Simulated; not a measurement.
# LaN: does the functional matter for S of electrons?

LaN (space group P6₃mc, No. 186), a = 4.101 Å and c = 5.720 Å. The same cell, computed in the unnamed code with LDA and r²SCAN; rigid bands, constant relaxation time.

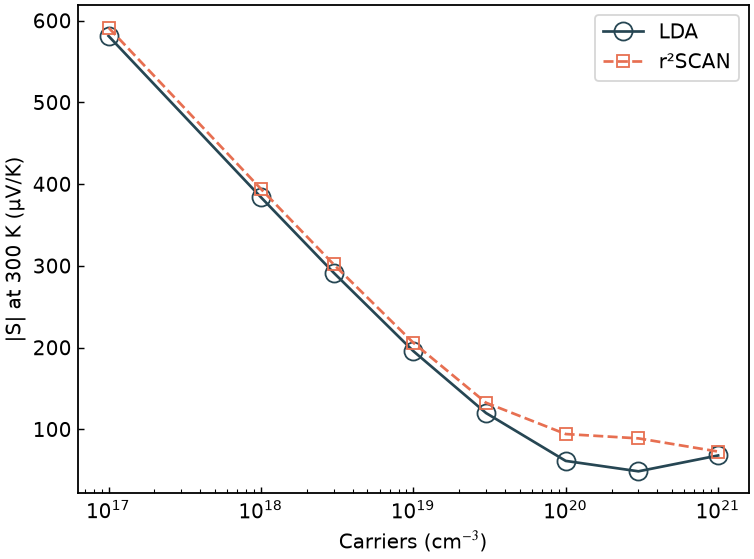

```
functional  gap (eV)  |S| at 10²⁰ cm⁻³ (µV/K)
       LDA      0.93                       61
    r²SCAN      1.36                       94
```

At 10²⁰ cm⁻³ |S| of electrons runs from 61 µV/K with LDA to 94 µV/K with r²SCAN, so the shape of the band edge depends on the functional. LaN normally takes another structure (Fm3̄m).

Wall times in the study that this comes from, which may hold more runs than are used here (unnamed code, LaN, 4 atoms), all on 2 threads of Intel Xeon 6975P-C (Granite Rapids), shared host:

| run | level | k-mesh | cutoff | dense mesh | runs | wall time |
| --- | --- | --- | --- | --- | --- | --- |
| SCF | LDA | 6×6×4 | 420 eV | – | 1 | 1.4 s |
| cell relaxation | LDA | 9×9×6 | 420 eV | – | 2 | 4.8 to 24 s each |
| SCF, dense-mesh levels and bands, from a saved state | LDA | 9×9×6 | 420 eV | 18×18×10 | 1 | 10 s |
| SCF and states at listed k-points, from a saved state | LDA | 9×9×6 | 420 eV | – | 3 | 2.5 to 10 s each |
| SCF | r2SCAN | 9×9×6 | 500 eV | – | 1 | 6.1 s |
| SCF, dense-mesh levels and bands, from a saved state | r2SCAN | 9×9×6 | 500 eV | 18×18×10 | 1 | 16 s |
| SCF and states at listed k-points, from a saved state | r2SCAN | 9×9×6 | 500 eV | – | 3 | 5 to 18 s each |
